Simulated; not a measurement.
# GaAs: what the fields show

The calculation's input:

```
crystal:
  lattice:
    - [0.0, 2.87509105, 2.87509105]
    - [2.87509105, 0.0, 2.87509105]
    - [2.87509105, 2.87509105, 0.0]
  atoms:
    - { symbol: Ga, position: [0.0, 0.0, 0.0] }
    - { symbol: As, position: [0.75, 0.75, 0.75] }
basis:
  ecutwfc: 420
kpoints:
  mp_grid: { grid: [12, 12, 12] }
hamiltonian:
  xc: lda
scf:
  occupations: { method: gaussian, width: 0.1 }
output:
  forces: true
  stress: true
  eigenvalues: true
  write_density: true
  write_potential: true
  elf: true
  volumetric_format: npy
relax:
  adjacent_minimum: "off"
  f_tol: 0.005
  max_steps: 80
  cell: { stress_tol: 0.05 }
```

Launched as:

```sh
dft run input.yaml --threads 4 --pin off --max-ram 8192MiB --backend cpu --events-out ev --progress --plain --runs-dir out
```

Below, planes, directions and counts refer to the conventional cell (a = 5.60 Å, b = 5.60 Å, c = 5.60 Å, α = 90.00°, β = 90.00°, γ = 90.00°).

The fields are those of the relaxed geometry.

Space group F-43m; a structure from a database of computed crystals, not necessarily the ambient phase.

Theory: DFT LDA, scalar-relativistic, plane waves, PAW.

Core electrons are frozen (PAW), and the valence fields are smoothed inside the atomic spheres.

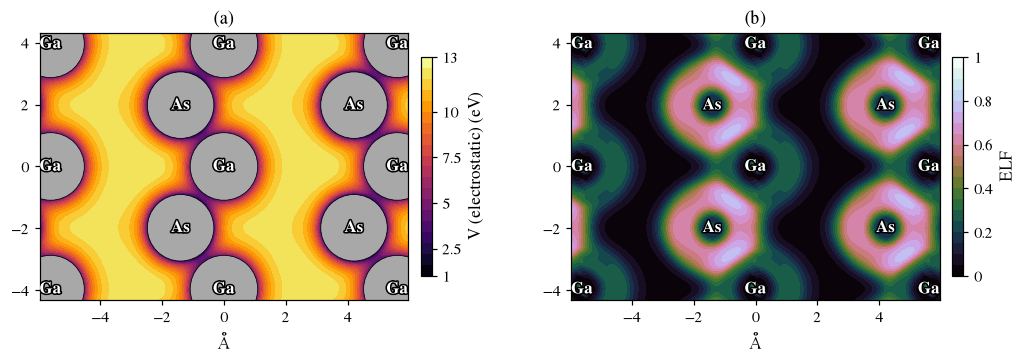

Figure 1. (a) electrostatic potential energy of an electron; (b) ELF on the (011) plane of the conventional cell. Grey discs cover the atomic cores in the potential map.

Q: Interpret the plot.

A: The plane passes through Ga and As nuclei.
Ga–As (2.43 Å): the ELF peaks at about 0.75 between the atoms; localised, covalent bonding.
The features right at Ga lie inside the PAW spheres, where the map follows smoothed inner orbitals and isn't to be read closely.
Outside the cores the potential energy rises away from the atoms and is highest about 2.4 Å from the nearest atoms; its zero is arbitrary.

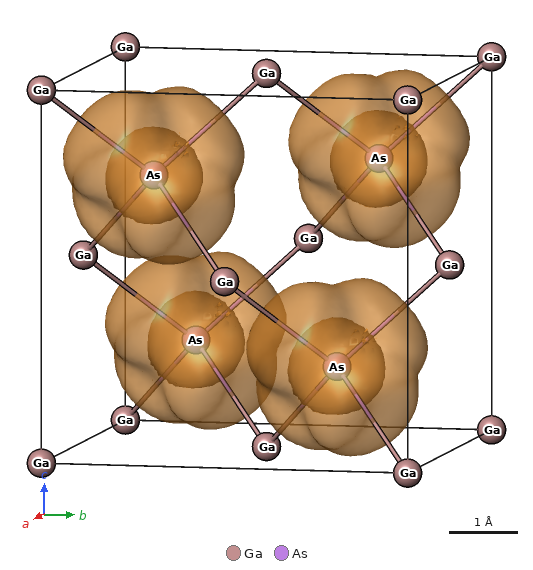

Figure 2. Isosurface of the electron localisation function at 0.6 (orange), seen slightly off an axis. Only the valence region is drawn (cores and ρ < 0.01 e/Å³ removed). Sticks mark near contacts.

Q: Where are the electrons localised?

A: The ELF exceeds this value in four regions on As in which the atom's valence shell and bonds are merged, counted in one cell of 8 atoms. Regions shared between cells count once.

Q: Does the calculation give a band gap?

A: It is gapped, with a Kohn–Sham gap of 0.49 eV on the k-point mesh, an upper bound to the gap of this method.

Timing: the LDA cell relaxation behind this (2 atoms in its input) needed 14 s of wall time on 4 threads of Intel Xeon at 2.7 GHz, with a peak memory of 0.47 GiB. The host was shared, so the time is rough. The program was a development build.
